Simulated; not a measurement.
Input

```
crystal:
  lattice:
    - [0.0, 2.7065348584, 2.3990724985]
    - [2.7065348584, 0.0, 2.3990724985]
    - [2.7065348584, 2.7065348584, 0.0]
  atoms:
    - { symbol: Hf, position: [0.0, 0.0, 0.0] }
    - { symbol: O, position: [0.25, 0.25, 0.25] }
    - { symbol: O, position: [0.75, 0.75, 0.75] }
basis:
  ecutwfc: 520.0
kpoints:
  mp_grid: { grid: [8, 8, 8] }
hamiltonian:
  xc: pbesol
scf:
  occupations: { method: gaussian, width: 0.05 }
output:
  forces: true
  stress: true
  eigenvalues: true
  write_density: true
  write_potential: true
  elf: true
  volumetric_format: npy
```

Run with:

```sh
dft run input.yaml --threads 1 --pin off --max-ram 2048MiB --backend cpu --events-out ev --progress --plain --runs-dir out
```

Below, planes, directions and counts refer to the conventional cell (a = 3.83 Å, b = 3.83 Å, c = 4.80 Å, α = 90.00°, β = 90.00°, γ = 90.00°).

Space group I4/mmm; computed pressure about −19 GPa in this cell.

The calculation used DFT PBEsol, scalar-relativistic, plane waves, PAW.

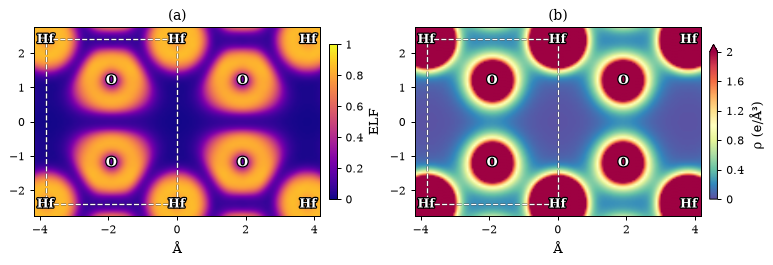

HfO$_{2}$. (a) ELF; (b) valence pseudo-density on the (100) plane of the conventional cell.

What do the fields say about this system?

Answer. Atoms in the plane: Hf and O. Hf–O (2.26 Å): ρ is about 0.49 e/Å³ halfway; the ELF peaks at about 0.85 in the valence shell of O, 0.6 Å from its nucleus, and drops to about 0.15 between the two atoms (no shared electron pair shows on this line). Between the atoms the lowest density in this plane is 0.02 e/Å³. The features right at Hf lie inside the PAW spheres, where the map follows smoothed inner orbitals and isn't to be read closely.

Metal or insulator at this level of theory?

Answer. It is gapped, with a Kohn–Sham gap of 2.0 eV on the k-point mesh, an upper bound to the gap of this method.

Timing: the PBEsol single point behind this (3 atoms in its input) took 1.5 s (wall time) on one thread of AMD EPYC 9R45 (Zen 5), with a peak memory of 0.41 GiB. The host was shared with other jobs. The program was a development build.
